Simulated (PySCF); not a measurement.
## Excited-state calculation, with input and output: C$_{3}$H$_{4}$F$_{2}$

- system: C$_{3}$H$_{4}$F$_{2}$, SMILES F[C@@H]1C[C@@H]1F
- method: TDA (BLYP)/cc-pVDZ, RKS (PySCF 2.14.0)

The geometry comes from this level: GFN2-xTB.

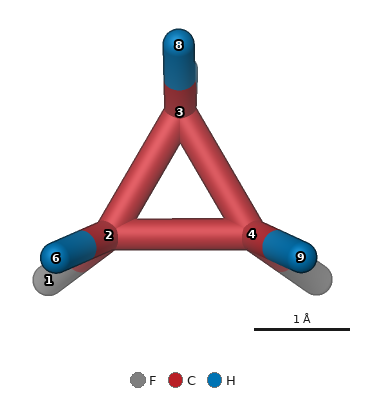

*The input geometry (stick view, seen on its broad side; atoms are numbered from 1 in the order of the input).*

Bond lengths as drawn: C–C 1.50 Å, C–F 1.36 Å and C–H 1.08 Å.

Summary

- outcome: converged
- total energy: −316.277449 hartree
- basis functions: 90
- HOMO: −6.19 eV
- LUMO: 0.53 eV
- dipole moment: 2.21 D
- lowest excitation: 6.90 eV
- hardware: 1 thread of Arm Neoverse V1, 24 GiB of memory available, shared host
- wall time: 74 s
- peak memory: 0.62 GiB

The input (input.py)
```python
from pyscf import gto, dft, tdscf

system = gto.M(
    atom='''
F      0.599830     0.690430    -1.695050
C      0.579830     0.523100    -0.348670
C      0.248910    -0.838030     0.185010
C     -0.731510     0.285490     0.338350
F     -1.867740     0.243600    -0.402260
H      1.329770     1.149500     0.120100
H     -0.000990    -1.586470    -0.551750
H      0.770460    -1.207880     1.052610
H     -0.928560     0.740260     1.301650
''',
    max_memory=1860,
    spin=0,
    verbose=4,
    basis='cc-pvdz',
)

ks = dft.RKS(system, xc='blyp')
ks.grids.level = 4
ks.conv_tol = 1e-12
ks.kernel()

e_final = ks.e_tot
print(f'total energy: {e_final:.8f} hartree')

td = tdscf.TDA(ks)
td.nstates = 3
td.kernel()
td.analyze()
roots = td.e * 27.211386
osc = td.oscillator_strength()
print('state   eV      nm      f')
for i, (w, f) in enumerate(zip(roots, osc), 1):
    print('%3d %9.4f %8.1f %9.5f' % (i, w, 1239.842 / w, f))
```

Command:
```bash
OMP_NUM_THREADS=1 python input.py
```

Output
```
PySCF version 2.14.0

[INPUT] num. atoms = 9
[INPUT] num. electrons = 40
[INPUT] charge = 0
[INPUT] spin (= nelec alpha-beta = 2S) = 0
[INPUT] symmetry False subgroup None
[INPUT] Mole.unit = angstrom
[INPUT] Symbol           X                Y                Z      unit          X                Y                Z       unit  Magmom
[INPUT]  1 F      0.599830000000   0.690430000000  -1.695050000000 AA    1.133514421298   1.304723608183  -3.203180267444 Bohr   0.0
[INPUT]  2 C      0.579830000000   0.523100000000  -0.348670000000 AA    1.095719898807   0.988515735760  -0.658890807852 Bohr   0.0
[INPUT]  3 C      0.248910000000  -0.838030000000   0.185010000000 AA    0.470371729665  -1.583647184169   0.349618230306 Bohr   0.0
[INPUT]  4 C     -0.731510000000   0.285490000000   0.338350000000 AA   -1.382353557381   0.539497911302   0.639388834247 Bohr   0.0
[INPUT]  5 F     -1.867740000000   0.243600000000  -0.402260000000 AA   -3.529517071895   0.460337283944  -0.760161230868 Bohr   0.0
[INPUT]  6 H      1.329770000000   1.149500000000   0.120100000000 AA    2.512901108663   2.172240180188   0.226956107560 Bohr   0.0
[INPUT]  7 H     -0.000990000000  -1.586470000000  -0.551750000000 AA   -0.001870828863  -2.997993804839  -1.042656389229 Bohr   0.0
[INPUT]  8 H      0.770460000000  -1.207880000000   1.052610000000 AA    1.455958389932  -2.282562391340   1.989144615978 Bohr   0.0
[INPUT]  9 H     -0.928560000000   0.740260000000   1.301650000000 AA   -1.754724090226   1.398888660971   2.459762010040 Bohr   0.0

nuclear repulsion = 180.384762032165
number of shells = 37
number of NR pGTOs = 158
number of NR cGTOs = 90
basis = cc-pvdz
ecp = {}

******** <class 'pyscf.dft.rks.RKS'> ********
method = RKS
initial guess = minao
damping factor = 0
level_shift factor = 0
DIIS = <class 'pyscf.scf.diis.CDIIS'>
diis_start_cycle = 1
diis_space = 8
diis_damp = 0
SCF conv_tol = 1e-12
SCF conv_tol_grad = None
SCF max_cycles = 50
direct_scf = True
direct_scf_tol = 1e-13
XC library pyscf.dft.libxc version 7.0.0
    S. Lehtola, C. Steigemann, M. J.T. Oliveira, and M. A.L. Marques.,  SoftwareX 7, 1–5 (2018)
XC functionals = blyp
    A. D. Becke.,  Phys. Rev. A 38, 3098 (1988)
    C. Lee, W. Yang, and R. G. Parr.,  Phys. Rev. B 37, 785 (1988)
    B. Miehlich, A. Savin, H. Stoll, and H. Preuss.,  Chem. Phys. Lett. 157, 200 (1989)
radial grids:
    Treutler-Ahlrichs [JCP 102, 346 (1995); DOI:10.1063/1.469408] (M4) radial grids

becke partition: Becke, JCP 88, 2547 (1988); DOI:10.1063/1.454033
pruning grids: <function nwchem_prune>
grids dens level: 4
symmetrized grids: False
atomic radii adjust function: <function treutler_atomic_radii_adjust>
small_rho_cutoff = 0
Set gradient conv threshold to 1e-06
Initial guess from minao.
tot grids = 206328
init E= -316.858527262965
  HOMO = -0.299906912950419  LUMO = -0.023051701386005  gap/eV = 7.53361
cycle= 1 E= -316.193592892797  delta_E= 0.665  |g|= 0.694  |ddm|=  2.9
  HOMO = -0.1540684051605  LUMO = 0.0311194120740357  gap/eV = 5.03922
cycle= 2 E= -316.019771051075  delta_E= 0.174  |g|= 1.25  |ddm|= 1.83
  HOMO = -0.214995345736654  LUMO = 0.0287129352489908  gap/eV = 6.63164
cycle= 3 E= -316.272269235752  delta_E= -0.252  |g|= 0.147  |ddm|= 1.24
  HOMO = -0.230446616541168  LUMO = 0.0171586082909005  gap/eV = 6.73768
cycle= 4 E= -316.276943146011  delta_E= -0.00467  |g|= 0.0461  |ddm|= 0.155
  HOMO = -0.228222213261799  LUMO = 0.0192253648914607  gap/eV = 6.73339
cycle= 5 E= -316.277421687609  delta_E= -0.000479  |g|= 0.0103  |ddm|= 0.0432
  HOMO = -0.227222260957703  LUMO = 0.0197311265736273  gap/eV = 6.71994
cycle= 6 E= -316.277444270695  delta_E= -2.26e-05  |g|= 0.00433  |ddm|= 0.0131
  HOMO = -0.227606518145039  LUMO = 0.0195383094143384  gap/eV = 6.72515
cycle= 7 E= -316.277448621108  delta_E= -4.35e-06  |g|= 0.000492  |ddm|= 0.00459
  HOMO = -0.227579438817079  LUMO = 0.0195477922024683  gap/eV = 6.72467
cycle= 8 E= -316.27744868303  delta_E= -6.19e-08  |g|= 6.09e-05  |ddm|= 0.000608
  HOMO = -0.227584420936248  LUMO = 0.0195468468150688  gap/eV = 6.72478
cycle= 9 E= -316.27744868398  delta_E= -9.51e-10  |g|= 6.39e-06  |ddm|= 8.46e-05
  HOMO = -0.227584895428072  LUMO = 0.0195463131018787  gap/eV = 6.72478
cycle= 10 E= -316.277448683991  delta_E= -1.07e-11  |g|= 1.1e-06  |ddm|= 9.52e-06
  HOMO = -0.227584962558057  LUMO = 0.0195462480938495  gap/eV = 6.72478
cycle= 11 E= -316.277448683992  delta_E= -1.25e-12  |g|= 2.97e-07  |ddm|= 1.59e-06
  HOMO = -0.227584941276912  LUMO = 0.019546263886749  gap/eV = 6.72478
cycle= 12 E= -316.277448683994  delta_E= -1.71e-12  |g|= 1.81e-07  |ddm|= 3.46e-07
  HOMO = -0.227584940321323  LUMO = 0.0195462649952303  gap/eV = 6.72478
cycle= 13 E= -316.277448683992  delta_E= 1.82e-12  |g|= 4.49e-08  |ddm|= 1.4e-07
  HOMO = -0.227584939057766  LUMO = 0.0195462661080397  gap/eV = 6.72478
cycle= 14 E= -316.277448683992  delta_E= 1.14e-13  |g|= 1.7e-08  |ddm|= 2.35e-08
  HOMO = -0.227584936828773  LUMO = 0.0195462681111831  gap/eV = 6.72478
```

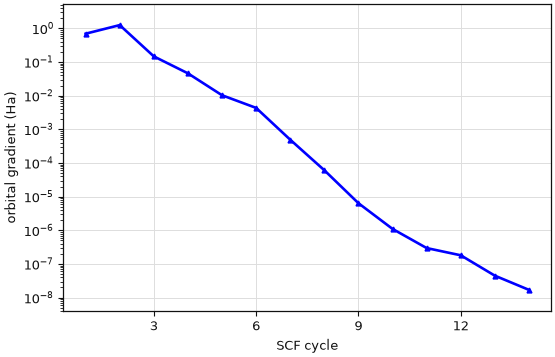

*Convergence of the self-consistent field: orbital gradient against the SCF cycle.*

The residual falls almost steadily, with no more than small rises.

```
Extra cycle  E= -316.277448683993  delta_E= -1.14e-12  |g|= 3.06e-08  |ddm|= 3.72e-08
converged SCF energy = -316.277448683993
total energy: -316.27744868 hartree

******** <class 'pyscf.tdscf.rks.TDA'> for <class 'pyscf.dft.rks.RKS'> ********
nstates = 3 singlet
deg_eia_thresh = 1.000e-03
wfnsym = None
conv_tol = 1e-05
eigh lindep = 1e-12
eigh level_shift = 0
eigh max_cycle = 100

Excitation energies (eV)
[6.90394056 7.34029916 7.89488618]

** Singlet excitation energies and oscillator strengths **
      20 -> 21        0.70365
      19 -> 21       -0.70557
      20 -> 22       -0.69794

** Transition electric dipole moments (AU) **
state          X           Y           Z        Dip. S.      Osc.
  1        -0.0026      0.1163      0.0348      0.0147      0.0025
  2         0.1538      0.0278     -0.0805      0.0309      0.0056
  3        -0.0512      0.3164      0.0105      0.1029      0.0199

** Transition velocity dipole moments (imaginary part, AU) **
state          X           Y           Z        Dip. S.      Osc.
  1        -0.0139      0.0397     -0.0129      0.0019      0.0051
  2         0.0240      0.0043     -0.0125      0.0008      0.0019
  3         0.0021      0.0382      0.0168      0.0017      0.0040

** Transition magnetic dipole moments (imaginary part, AU) **
state          X           Y           Z
  1        -0.3828     -0.0692      0.2007
  2         0.0808     -0.0450      0.1385
  3         0.0055      0.0014     -0.0019
state   eV      nm      f
  1    6.9039    179.6   0.00249
  2    7.3403    168.9   0.00556
  3    7.8949    157.0   0.01990
```

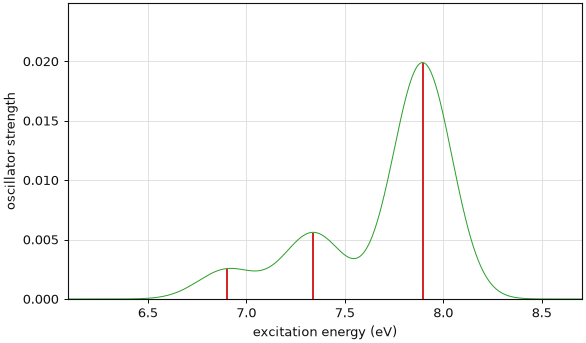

*Computed excitations as sticks (degenerate states added up, dark ones marked on the axis), with a Gaussian envelope of 0.35 eV full width at half maximum, scaled to the tallest.*

Of the 3 states the lowest lies at 6.90 eV (f = 0.002); the strongest line is at 7.89 eV, or 157 nm (f = 0.020).

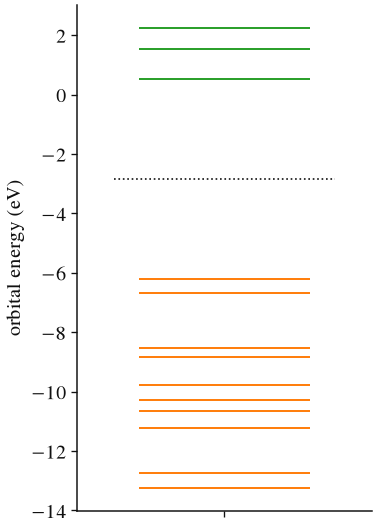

*Orbital energies near the frontier; the dotted line parts filled from empty levels, and levels within 0.02 eV of each other stand side by side.*

Highest filled −6.19 eV, lowest empty 0.53 eV, 6.72 eV apart.
